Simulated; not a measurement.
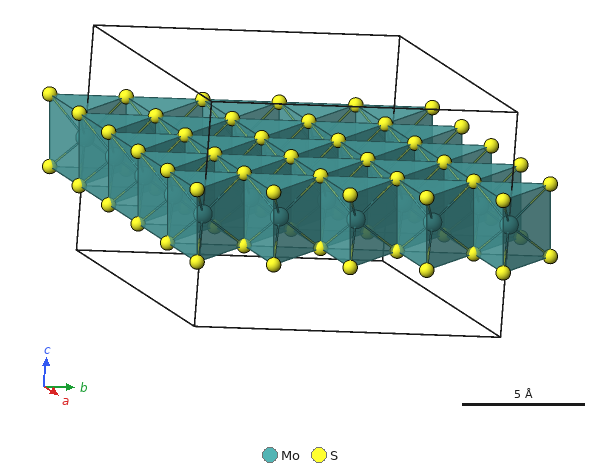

*The structure as given in the input (polyhedral view of the cell of the calculation, with the vacuum cut short, seen slightly off an axis; polyhedra are completed across the faces of the cell).*

**Single-point calculation of MoS₂**

MoS₂ (48 atoms in the cell), computed with DFT PBE, scalar-relativistic, plane waves, PAW, no spin polarisation.

The structure derives from a Materials Project entry.

### What the program printed
```
Engine: dft, aarch64-unknown-linux-gnu
Pseudopotentials: kind: paw
Pseudopotential: Mo, paw, valence charge 14, recommended cutoff 420 eV (normal), Mo.paw
Pseudopotential: S, paw, valence charge 6, recommended cutoff 420 eV (normal), S.paw
Functional definition: PBE
  parameter kappa = 0.804
  parameter beta = 0.06672455060314922
  exchange = pbe_x(kappa = kappa, mu = beta*pi^2/3)
  correlation = pbe_c(beta = beta)
Crystal: 48 atoms, lattice volume = 2435.258 Å³
Basis set: ecut = 420 eV, 47663 PW (Γ), exchange–correlation on 180×180×240 points (8 copies of the dense FFT grid, shifted against one another)
Bands: 256, of which v1, the nominal top of the filled ones, is band 208 counted from 1 (207 counted from 0)
Symmetry: 32 space group operations
Space group: P-6m2 (ITA 187), of the structure as read, at distance tolerance 1.3e-4 Å
k-points: 1
Non-local potential: Mo, projectors of the file, l = 0: 3, l = 1: 2, l = 2: 2, l = 3: 1
Non-local potential: S, projectors of the file, l = 0: 2, l = 1: 2, l = 2: 2
PAW form: soft (Blöchl's): semilocal exchange-correlation on the pseudo side does not see the compensation charge
PAW one-centre angular grid: Mo, 590 points (default); XC on 64 Gauss nodes
PAW one-centre angular grid: S, 110 points (default); XC on 64 Gauss nodes
Initial density: superposition of atomic densities (neutral atoms: chi_scale 0, normalization atom), corrected by the library's trained network
Initial wavefunctions: pseudopotential atomic-orbital guess
Functional: x = pbe(κ = 0.804, μ = 0.2195149727645171), c = pbe(β = 0.06672455060314922)
SCF iter   1: F=—  HF=-108205.794476 eV  |F-HF|=—  |Δ(HF+E_count)|=         —  Δρ=3.28e-3  dr2=1.17e-1  ethr=1.77e-3  ⟨swp⟩=7.0  Hψ=1110  notcnv=0
preconditioner: auto → Resta (q_TF=auto, 2.032 Å⁻¹)  ε∞=3.8  [insulator: Δε(μ)=2.130 eV  Ē_g=7.682 eV  σ=0.050 eV  W_gap=1.00  n_scr=342 (ndim 8)  ℏωp=12.8 eV  f_vac=0.619  D(μ)=0.00/eV (n_scr^D=0)  ε∞_Penn≈3.8  vacuum switching on, ρ_ref=4.3e-3 e/Å³]
SCF iter   2: F=—  HF=-108205.874656 eV  |F-HF|=—  |Δ(HF+E_count)|=   8.02e-2  Δρ=1.85e-3  dr2=4.17e-2  ethr=2.80e-5  ⟨swp⟩=2.0  Hψ=499  notcnv=0  defer=15
SCF iter   3: F=—  HF=-108205.910153 eV  |F-HF|=—  |Δ(HF+E_count)|=   3.55e-2  Δρ=1.04e-3  dr2=2.49e-2  ethr=1.00e-5  ⟨swp⟩=2.0  Hψ=341  notcnv=0  defer=9
automatic band count: iteration 3 solves 246 bands in place of 256: the levels show a gap, and the empty bands left out lie too high to hold charge; the band table lists the bands solved (type scf.n_extra_bands for more)
SCF iter   4: F=—  HF=-108205.919212 eV  |F-HF|=—  |Δ(HF+E_count)|=   9.06e-3  Δρ=9.91e-5  dr2=4.60e-4  ethr=5.98e-6  ⟨swp⟩=2.0  Hψ=341  notcnv=0  defer=9
SCF iter   5: F=—  HF=-108205.919205 eV  |F-HF|=—  |Δ(HF+E_count)|=   6.92e-6  Δρ=5.52e-5  dr2=1.74e-4  ethr=1.11e-7  ⟨swp⟩=3.0  Hψ=451  notcnv=0  defer=9
SCF iter   6: F=—  HF=-108205.919215 eV  |F-HF|=—  |Δ(HF+E_count)|=   1.01e-5  Δρ=1.44e-5  dr2=9.48e-6  ethr=4.19e-8  ⟨swp⟩=2.0  Hψ=325  notcnv=0  defer=9
SCF iter   7: F=—  HF=-108205.917714 eV  |F-HF|=—  |Δ(HF+E_count)|=   1.50e-3  Δρ=2.17e-6  dr2=1.05e-7  ethr=2.28e-9  ⟨swp⟩=3.0  Hψ=574  notcnv=0  defer=9
SCF iter   8: F=-108205.917714 eV  HF=-108205.917714 eV  |F-HF|=5.82e-11  |Δ(HF+E_count)|=   6.72e-8  Δρ=5.28e-7  dr2=6.49e-9  ethr=2.40e-11  ⟨swp⟩=11.0  Hψ=1016  notcnv=0
SCF 1 converged in 8 iterations: F = -108205.917714 eV  dr2 = 6.49e-9
  greatest PAW one-centre occupation: 0.998 electrons in one spin orbital (limit 2), on the Mo atom at site 15 (counted from 0), in its partial waves of l = 0
```

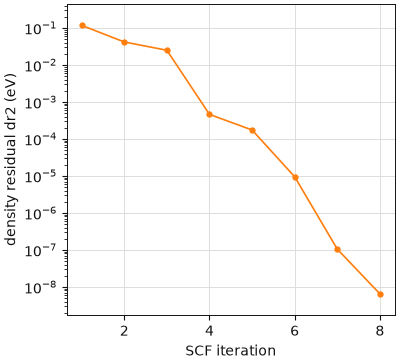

*Convergence of the self-consistent field: density residual dr2 against the SCF iteration.*

The residual falls at every step.

```
SCF converged after 8 iterations
Free energy (F): -108205.917714 eV
Harris-Foulkes:  -108205.917714 eV  (|F-HF|=5.82e-11)
Internal energy: -108205.917714 eV  (E = F + TS)
E sigma→0 (E₀):  -108205.917714 eV
Fermi energy:    0.869113 eV
--- Per-component energies (eV) ---
  E_band       = -6852.285540
  E_kinetic    = 10486.797880
  E_local      = -209061.053972  (includes V_loc(G=0)·N_el)
  E_nonlocal   = 3186.008551
  E_hartree    = 98731.635587
  E_xc         = -6051.967916
  E_vxc        = -6474.094205  (∫ρ·V_xc dr)
  E_paw        = -70424.208731  (= ΣΔE_a)
  E_vpaw       = -2453.204260  (= ΣTr[D̂ρ^β])
  E_aug_tail   = 0.000648  (compensation charges beyond the density's cutoff)
  E_ewald      = 64926.870239
  E_smearing   = -0.000000  (= −TS)
  E_closure    = -0.000000  (closes the sum)
  Σ components = -108205.917714   (vs F -108205.917714, Δ=0.00e0)
--- Forces (eV/Å), atoms counted from 1 ---
  atom   1  Mo     0.00006236    -0.00003601    -0.00000000
  atom   2  Mo     0.00006236    -0.00003601    -0.00000000
  atom   3  Mo     0.00006236    -0.00003601    -0.00000000
  atom   4  Mo     0.00006236    -0.00003601    -0.00000000
  atom   5  Mo     0.00006236    -0.00003601    -0.00000000
  atom   6  Mo     0.00006236    -0.00003601    -0.00000000
  atom   7  Mo     0.00006236    -0.00003601    -0.00000000
  atom   8  Mo     0.00006236    -0.00003601    -0.00000000
  atom   9  Mo     0.00006236    -0.00003601    -0.00000000
  atom  10  Mo     0.00006236    -0.00003601    -0.00000000
  atom  11  Mo     0.00006236    -0.00003601    -0.00000000
  atom  12  Mo     0.00006236    -0.00003601    -0.00000000
  atom  13  Mo     0.00006236    -0.00003601    -0.00000000
  atom  14  Mo     0.00006236    -0.00003601    -0.00000000
  atom  15  Mo     0.00006236    -0.00003601    -0.00000000
  atom  16  Mo     0.00006236    -0.00003601    -0.00000000
  atom  17  S     -0.00003035     0.00001945     0.18995052
  atom  18  S     -0.00003035     0.00001945     0.18995052
  atom  19  S     -0.00003035     0.00001945     0.18995052
  atom  20  S     -0.00003035     0.00001945     0.18995052
  atom  21  S     -0.00003035     0.00001945     0.18995052
  atom  22  S     -0.00003035     0.00001945     0.18995052
  atom  23  S     -0.00003035     0.00001945     0.18995052
  atom  24  S     -0.00003035     0.00001945     0.18995052
  atom  25  S     -0.00003035     0.00001945     0.18995052
  atom  26  S     -0.00003035     0.00001945     0.18995052
  atom  27  S     -0.00003035     0.00001945     0.18995052
  atom  28  S     -0.00003035     0.00001945     0.18995052
  atom  29  S     -0.00003035     0.00001945     0.18995052
  atom  30  S     -0.00003035     0.00001945     0.18995052
  atom  31  S     -0.00003035     0.00001945     0.18995052
  atom  32  S     -0.00003035     0.00001945     0.18995052
  atom  33  S     -0.00003201     0.00001656    -0.18995052
  atom  34  S     -0.00003201     0.00001656    -0.18995052
  atom  35  S     -0.00003201     0.00001656    -0.18995052
  atom  36  S     -0.00003201     0.00001656    -0.18995052
  atom  37  S     -0.00003201     0.00001656    -0.18995052
  atom  38  S     -0.00003201     0.00001656    -0.18995052
  atom  39  S     -0.00003201     0.00001656    -0.18995052
  atom  40  S     -0.00003201     0.00001656    -0.18995052
  atom  41  S     -0.00003201     0.00001656    -0.18995052
  atom  42  S     -0.00003201     0.00001656    -0.18995052
  atom  43  S     -0.00003201     0.00001656    -0.18995052
  atom  44  S     -0.00003201     0.00001656    -0.18995052
  atom  45  S     -0.00003201     0.00001656    -0.18995052
  atom  46  S     -0.00003201     0.00001656    -0.18995052
  atom  47  S     -0.00003201     0.00001656    -0.18995052
  atom  48  S     -0.00003201     0.00001656    -0.18995052
  max |Σ_I F_I| component: 6.27e-8 eV/Å
--- Band table (eV) ---
  k-point 0: bands = ["-61.1022", "-61.0835", "-61.0835", "-61.0835", "-61.0835", "-61.0835", "-61.0835", "-61.0648", "-61.0648", "-61.0648", "-61.0648", "-61.0648", "-61.0648", "-61.0647", "-61.0647", "-61.0647", "-35.4122", "-35.4122", "-35.4122", "-35.3440", "-35.3440", "-35.3440", "-35.3440", "-35.3440", "-35.3440", "-35.2355", "-35.2291", "-35.2291", "-35.2291", "-35.2291", "-35.2291", "-35.2291", "-35.1979", "-35.1979", "-35.1979", "-35.1979", "-35.1979", "-35.1979", "-35.1972", "-35.1972",
      "-35.1972", "-35.1972", "-35.1972", "-35.1972", "-35.1600", "-35.1600", "-35.1600", "-35.1600", "-35.1600", "-35.1600", "-35.1600", "-35.1600", "-35.1600", "-35.1265", "-35.1265", "-35.1265", "-35.0837", "-35.0837", "-35.0837", "-35.0837", "-35.0837", "-35.0837", "-35.0405", "-35.0405", "-14.3589", "-13.5360", "-13.5360", "-13.5360", "-13.5360", "-13.5360", "-13.5360", "-13.0152", "-12.6889", "-12.6889", "-12.6889", "-12.6889", "-12.6889", "-12.6889", "-12.5256", "-12.5256",
      "-12.5256", "-12.5256", "-12.5256", "-12.5256", "-12.4990", "-12.4989", "-12.4989", "-12.2959", "-12.2959", "-12.2959", "-12.2732", "-12.2732", "-12.2732", "-12.2732", "-12.2732", "-12.2732", "-6.0195", "-6.0195", "-6.0195", "-5.8673", "-5.3711", "-5.3711", "-5.3711", "-5.3711", "-5.3711", "-5.3711", "-5.2635", "-5.2635", "-5.2635", "-5.2635", "-5.2635", "-5.2635", "-5.1792", "-5.1792", "-5.1792", "-5.1792", "-5.1792", "-5.1792", "-5.0152", "-5.0151",
      "-5.0151", "-4.3217", "-4.3217", "-4.3217", "-4.0752", "-4.0752", "-4.0752", "-4.0752", "-4.0752", "-4.0752", "-3.8571", "-3.8571", "-3.8571", "-3.8571", "-3.8571", "-3.8571", "-3.8192", "-3.8192", "-3.8192", "-3.8192", "-3.8192", "-3.8192", "-3.4640", "-3.4640", "-3.4640", "-3.4640", "-3.4640", "-3.4640", "-3.4453", "-3.4453", "-3.4453", "-3.1626", "-3.1626", "-3.1626", "-3.1626", "-3.1625", "-3.1625", "-2.9128", "-2.9128", "-2.7668",
      "-2.7668", "-2.7668", "-2.7668", "-2.7668", "-2.7668", "-2.0835", "-2.0835", "-2.0835", "-2.0835", "-2.0835", "-2.0835", "-2.0792", "-2.0792", "-2.0792", "-1.9829", "-1.8480", "-1.8480", "-1.8480", "-1.8480", "-1.8480", "-1.8480", "-1.7908", "-1.7908", "-1.5395", "-1.5395", "-1.5395", "-1.5395", "-1.5395", "-1.5395", "-1.2539", "-1.2539", "-1.2539", "-0.9432", "-0.9432", "-0.9432", "-0.9432", "-0.9432", "-0.9432", "-0.8659", "-0.8659",
      "-0.8659", "-0.7794", "-0.7794", "-0.7794", "-0.7794", "-0.7794", "-0.7794", "-0.1991", "1.9395", "1.9395", "1.9395", "1.9395", "1.9395", "1.9395", "1.9686", "1.9686", "1.9686", "1.9686", "1.9686", "1.9686", "1.9860", "1.9860", "1.9860", "2.1307", "2.1307", "2.1307", "2.1307", "2.1307", "2.1307", "2.5129", "2.5129", "2.5129", "2.5221", "2.5221", "2.5726", "2.5726", "2.5726", "2.5726", "2.5726", "2.5726",
      "2.6726", "2.6726", "2.6726", "2.6726", "2.6726", "2.6726"]
```

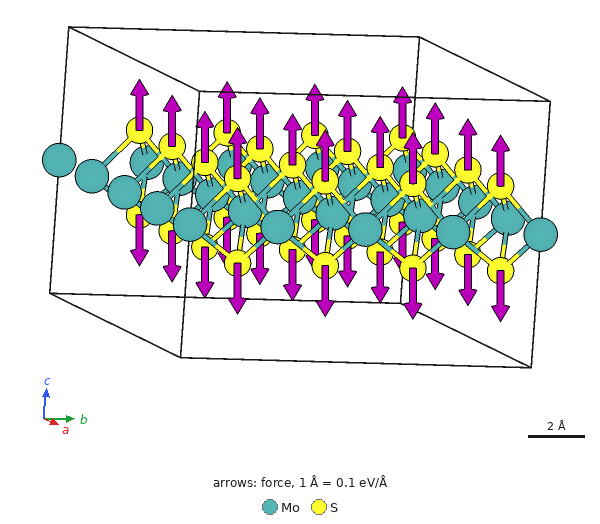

*Forces on the atoms as pink arrows (ball-and-stick view of the cell of the calculation, with the vacuum cut short, seen slightly off an axis).*

The largest act on all 32 S atoms (0.19 eV/Å). Atoms are counted from 1 in the order of the input and aren't labelled in the picture. The geometry is not a stationary point of this energy.

This output came from the following input.

### Input file
```yaml
crystal:
  lattice:
    - [6.368252, 11.030136, 0.0]
    - [12.736504, 0.0, 0.0]
    - [1.592063, 2.757534, -17.3346]
  atoms:
    - { symbol: Mo, position: [0.5, 0.5, 0.0] }
    - { symbol: Mo, position: [0.75, 0.5, 0.0] }
    - { symbol: Mo, position: [0.75, 0.25, 0.0] }
    - { symbol: Mo, position: [0.0, 0.0, 0.0] }
    - { symbol: Mo, position: [0.25, 0.0, 0.0] }
    - { symbol: Mo, position: [0.5, 0.0, 0.0] }
    - { symbol: Mo, position: [0.75, 0.0, 0.0] }
    - { symbol: Mo, position: [0.25, 0.75, 0.0] }
    - { symbol: Mo, position: [0.5, 0.75, 0.0] }
    - { symbol: Mo, position: [0.75, 0.75, 0.0] }
    - { symbol: Mo, position: [0.0, 0.5, 0.0] }
    - { symbol: Mo, position: [0.25, 0.5, 0.0] }
    - { symbol: Mo, position: [0.0, 0.25, 0.0] }
    - { symbol: Mo, position: [0.25, 0.25, 0.0] }
    - { symbol: Mo, position: [0.5, 0.25, 0.0] }
    - { symbol: Mo, position: [0.0, 0.75, 0.0] }
    - { symbol: S, position: [0.68904, 0.416667, 0.910506] }
    - { symbol: S, position: [0.93904, 0.416667, 0.910506] }
    - { symbol: S, position: [0.93904, 0.166667, 0.910506] }
    - { symbol: S, position: [0.18904, 0.916667, 0.910506] }
    - { symbol: S, position: [0.43904, 0.916667, 0.910506] }
    - { symbol: S, position: [0.68904, 0.916667, 0.910506] }
    - { symbol: S, position: [0.93904, 0.916667, 0.910506] }
    - { symbol: S, position: [0.43904, 0.666667, 0.910506] }
    - { symbol: S, position: [0.68904, 0.666667, 0.910506] }
    - { symbol: S, position: [0.93904, 0.666667, 0.910506] }
    - { symbol: S, position: [0.18904, 0.416667, 0.910506] }
    - { symbol: S, position: [0.43904, 0.416667, 0.910506] }
    - { symbol: S, position: [0.18904, 0.166667, 0.910506] }
    - { symbol: S, position: [0.43904, 0.166667, 0.910506] }
    - { symbol: S, position: [0.68904, 0.166667, 0.910506] }
    - { symbol: S, position: [0.18904, 0.666667, 0.910506] }
    - { symbol: S, position: [0.894293, 0.416667, 0.089494] }
    - { symbol: S, position: [0.144293, 0.416667, 0.089494] }
    - { symbol: S, position: [0.144293, 0.166667, 0.089494] }
    - { symbol: S, position: [0.394293, 0.916667, 0.089494] }
    - { symbol: S, position: [0.644293, 0.916667, 0.089494] }
    - { symbol: S, position: [0.894293, 0.916667, 0.089494] }
    - { symbol: S, position: [0.144293, 0.916667, 0.089494] }
    - { symbol: S, position: [0.644293, 0.666667, 0.089494] }
    - { symbol: S, position: [0.894293, 0.666667, 0.089494] }
    - { symbol: S, position: [0.144293, 0.666667, 0.089494] }
    - { symbol: S, position: [0.394293, 0.416667, 0.089494] }
    - { symbol: S, position: [0.644293, 0.416667, 0.089494] }
    - { symbol: S, position: [0.394293, 0.166667, 0.089494] }
    - { symbol: S, position: [0.644293, 0.166667, 0.089494] }
    - { symbol: S, position: [0.894293, 0.166667, 0.089494] }
    - { symbol: S, position: [0.394293, 0.666667, 0.089494] }
basis:
  ecutwfc: 420
  fft_grid_basis: typed
kpoints:
  mp_grid: { grid: [1, 1, 1] }
hamiltonian:
  xc: pbe
  pseudopotentials: { kind: paw }
scf:
  occupations: { method: gaussian, width: 0.05 }
output:
  forces: true
  stress: false
  eigenvalues: true
  bader: false
  write_density: true
  volumetric_format: npy
```

Command:
```bash
dft run input.yaml --threads 4 --pin off --max-ram 10240MiB --backend cpu --events-out ev --progress --plain --runs-dir out
```

### Summary

```tsv
quantity	value
outcome	converged
space group (tolerance 0.01 Å)	P-6m2 (187)
electrons treated	416
free energy	−108205.9177 eV
Fermi energy	0.869 eV
gap on the k-point mesh	2.14 eV
largest force (length of the vector)	0.190 eV/Å
hardware	4 threads of Arm Neoverse V2, 24 GiB of memory available, shared host
wall time	9.8 s (CPU time 37 s)
peak memory	2.2 GiB
```
